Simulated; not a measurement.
# GdMnSi: parallel and opposed starts, part 2 of 2

Aim: find out whether GdMnSi carries moments, and which collinear order costs least.

Plane-wave spin-polarised DFT; first run at PBE with U = 4.8 eV on Gd f; each input names its own settings.

So far, largest site moment (μB): step 2 (run 1 (ferro ++++)) 7.15; step 3 (run 2 (antiferro +−+−)) 7.10.

In doubt: couplings from runs with rigid moments are approximate, which bears on exchange couplings and what follows from them.

## 4. Order 3, typed as antiferro q=(1/2,1/2,0) +−+−+−+− (continued)

Level of this step: PBE with U = 4.8 eV on Gd f; plane-wave spin-polarised DFT, collinear, default PAW files, self-consistent single point.

Site moment by atom:

| atom | site moment (μB) |
| --- | --- |
| Gd1 | 7.11 |
| Gd2 | -7.11 |
| Gd3 | 7.11 |
| Gd4 | -7.11 |
| Mn5 | 2.64 |
| Mn6 | -2.64 |
| Mn7 | 2.64 |
| Mn8 | -2.64 |
| Si9 | -0.01 |
| Si10 | 0.01 |
| Si11 | -0.01 |
| Si12 | 0.01 |

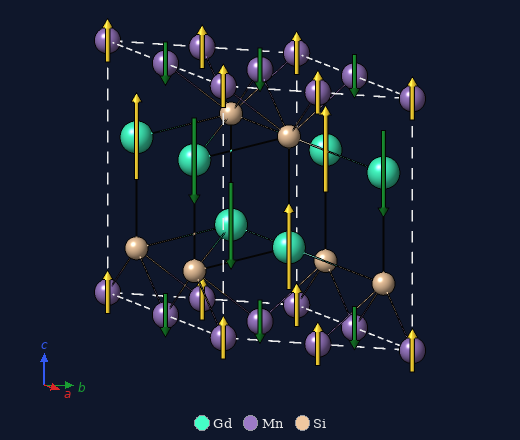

Site moment as arrows, the longest 7.11 μB. Up and down stand for the sign. Arrows give size and sign along the axis of quantisation, drawn up and down the page. Each arrow also spans its atom, so small moments look longer than they are. The two directions have two colours. Bonds to atoms that aren't drawn are left out. Some periodic images of atoms are drawn too.

The run ends antiferromagnetic, with moments up to 7.11 μB, 9.85 meV an atom above the first run in free energy.

## 5. Start 4: antiferro q=(0,1/2,1/2) +−+−−++−

The density is converged from the given moments; the state reached depends on that start.

The cell is doubled to 12 atoms to hold this order.

This run holds the same structure in another cell (a 8.032 → 4.016 Å, b 5.679 → 8.032 Å, c 7.160 → 8.209 Å, α 90.0 → 60.7°, γ 45.0 → 90.0°).

Contents of input.yaml:

```yaml
crystal:
  lattice:
    - [4.016, 0.0, 0.0]
    - [0.0, 8.032, 0.0]
    - [0.0, 4.016, 7.16]
  atoms:
    - { symbol: Gd, position: [0.5, 0.6695, 0.661], spin: 7.0 }
    - { symbol: Gd, position: [0.5, 0.1695, 0.661], spin: -7.0 }
    - { symbol: Gd, position: [0.0, 0.0805, 0.339], spin: 7.0 }
    - { symbol: Gd, position: [0.0, 0.5805, 0.339], spin: -7.0 }
    - { symbol: Mn, position: [0.0, 0.0, 0.0], spin: -3.5 }
    - { symbol: Mn, position: [0.0, 0.5, 0.0], spin: 3.5 }
    - { symbol: Mn, position: [0.5, 0.25, 0.0], spin: 3.5 }
    - { symbol: Mn, position: [0.5, 0.75, 0.0], spin: -3.5 }
    - { symbol: Si, position: [0.5, 0.89, 0.22] }
    - { symbol: Si, position: [0.5, 0.39, 0.22] }
    - { symbol: Si, position: [0.0, 0.86, 0.78] }
    - { symbol: Si, position: [0.0, 0.36, 0.78] }
magnetization:
  spin_polarized: true
kpoints:
  mp_grid: { grid: [11, 6, 6] }
hamiltonian:
  xc: pbe
  hubbard:
    sites: [{ species: Gd, l: f, u_eff: 4.8 }]
    projectors: ortho-atomic
scf:
  occupations: { method: fermi_dirac, width: 0.1 }
  lower_state_search: "off"
checkpoint:
  write: ground.run
  compress: false
  write_wavefunctions: false
  write_every: 100000
```

Command:

```
$ dft run input.yaml --threads 4 --pin off --max-ram 8192MiB --backend cpu --events-out ev --progress --plain --runs-dir out
```

Numbers of over 12 decimals in the logs are rounded to 6 here.

What it wrote:

```text
[...]
Crystal: 12 atoms, lattice volume = 230.957 Å³
Basis set: ecut = 420 eV, 4527 PW (Γ)
Bands: 114, of which v1, the nominal top of the filled ones, is band 74 counted from 1 (73 counted from 0)
Symmetry: 4 space group operations
[...]
k-points: 120 of 396
[...]
Starting moments: Σ|m| = 42 μB on 8 of 12 sites
[...]
Free energy (F): -55473.096286 eV
[...]
Internal energy: -55472.722099 eV  (E = F + TS)
E sigma→0 (E₀):  -55472.909193 eV
Entropy (-TS):   -0.374187 eV (-31.182 meV/atom)
Fermi energy:    13.124799 eV
[...]
Occupation matrices written to <dir>
[key lines of the parts left out:]
SCF converged after 17 iterations
Magnetization: 0.0000 μB (74.0000 up, 74.0000 down)
```

It took 26 s on 4 threads of AMD EPYC 9R45, shared host; peak memory 4.7 GiB; 1.7 min of CPU time.

The run ends antiferromagnetic, with moments up to 7.09 μB, 2.54 meV an atom below the first run in free energy.

## 6. The states side by side

Lowest of the starts tried; no proof of the ground state. Ranking, by row:

| typed order | final state | order kept | energy over the lowest (meV an atom) | energy (meV a magnetic atom) | largest moment (μB) | net moment (μB a cell) | atoms |
| --- | --- | --- | --- | --- | --- | --- | --- |
| antiferro +-+- | antiferromagnetic | yes | 0 | 0 | 7.095 | 0 | 6 |
| antiferro q=(0,1/2,1/2) +-+--++- | antiferromagnetic | yes | 8.401 | 12.6 | 7.089 | 0 | 12 |
| ferro ++++ | ferromagnetic | yes | 10.94 | 16.41 | 7.153 | 19.54 | 6 |
| antiferro q=(1/2,1/2,0) +-+-+-+- | antiferromagnetic | yes | 20.79 | 31.18 | 7.109 | 0 | 12 |

## 7. Do the couplings give these energies?

Couplings from a run on the lowest state (rigid moments), the nearest shells, then any above a tenth of the largest J:

| pair | distance (Å) | mean J (meV) | range within the shell (meV) |
| --- | --- | --- | --- |
| Mn–Mn | 2.84 | -2.66 | 0 |
| Gd–Mn | 3.15 | -1.39 | 5.7 |
| Gd–Gd | 3.66 | 2.19 | 0 |
| Gd–Gd | 4.02 | 1.48 | 1.0 |
| Mn–Mn | 4.02 | 2.25 | 0.037 |
| Gd–Mn | 5.10 | -0.0804 | 0.51 |
| Gd–Mn | 5.14 | 0.388 | 0.13 |
| Gd–Gd | 5.62 | 0.131 | 0 |
| Gd–Gd | 5.68 | 0.555 | 0 |
| Mn–Mn | 5.68 | 1.57 | 0 |
| Mn–Mn | 6.35 | 0.549 | 0.50 |
| Mn–Mn | 7.16 | -1.42 | 0 |
| Mn–Mn | 8.52 | 0.647 | 0 |

With E = −Σ J e·e over ordered pairs, summed pair by pair out to 8.63 Å, the orders cost (meV a magnetic atom):

```
                     typed order  self-consistent  from the couplings
                  antiferro +-+-              0.0                 0.0
antiferro q=(0,1/2,1/2) +-+--++-             12.6                22.5
                      ferro ++++             16.4                 9.9
antiferro q=(1/2,1/2,0) +-+-+-+-             31.2                25.0
```

## 8. Summary of results

| Quantity | Value |
| --- | --- |
| lowest state found | antiferromagnetic (typed antiferro +−+−) |
| largest site moment in that state | 7.10 μB |
| net moment a cell in that state | 0 μB |
| next state | antiferromagnetic, 12.6 meV a magnetic atom higher |

**Reading.** Of the runs that finished, the antiferromagnetic state from the start «antiferro +−+−» lies lowest, with moments up to 7.10 μB, 13 meV a magnetic atom below the next, another antiferromagnetic state. A coupling run on the lowest state with moments reads a negative rotation (-72 meV a cell at q = (0.00, 0.00, -0.50) of its cell, a point of a coarse mesh), so another order, collinear or not, may lie lower; for orders in the ranking the self-consistent energies outweigh this reading. The couplings rank the orders otherwise than the self-consistent runs; why was not tested. These are free energies at a smearing of 0.1 eV; extrapolated to zero width the step to the next state is 8.48 meV a magnetic atom.

What this leaves open: The k meshes of the cells are not all equivalent, which blurs small differences. Only free energies at a smearing of 0.1 eV are compared; with states at the Fermi level the differences shift at zero width. Only 4 distinct collinear end states were compared; further patterns, canted and longer-period orders are not in the ranking. The cell is a database entry; whether it is the phase that this substance takes at low temperature was not checked, so the results belong to this structure alone. The program's own search for lower states was off in the run that this rests on. The 4f shell is half filled, so it carries no orbital moment to first order.

[Logs and program files are shortened in this print: banners, set-up blocks, solver, clock and traceback lines can be left out without a mark of their own.]

[Logs are printed without paths, hosts, clocks, repeated set-up lines and the standing remarks that a program may print on its own settings, such as how far it seeks lower states.]

[Hosts, paths, dates, database ids (printed as entryN), source tags and the programs' standing remarks are cut or masked in the printed files.]

[Where a cell is said to come from a database of computed structures, the database is the Materials Project.]
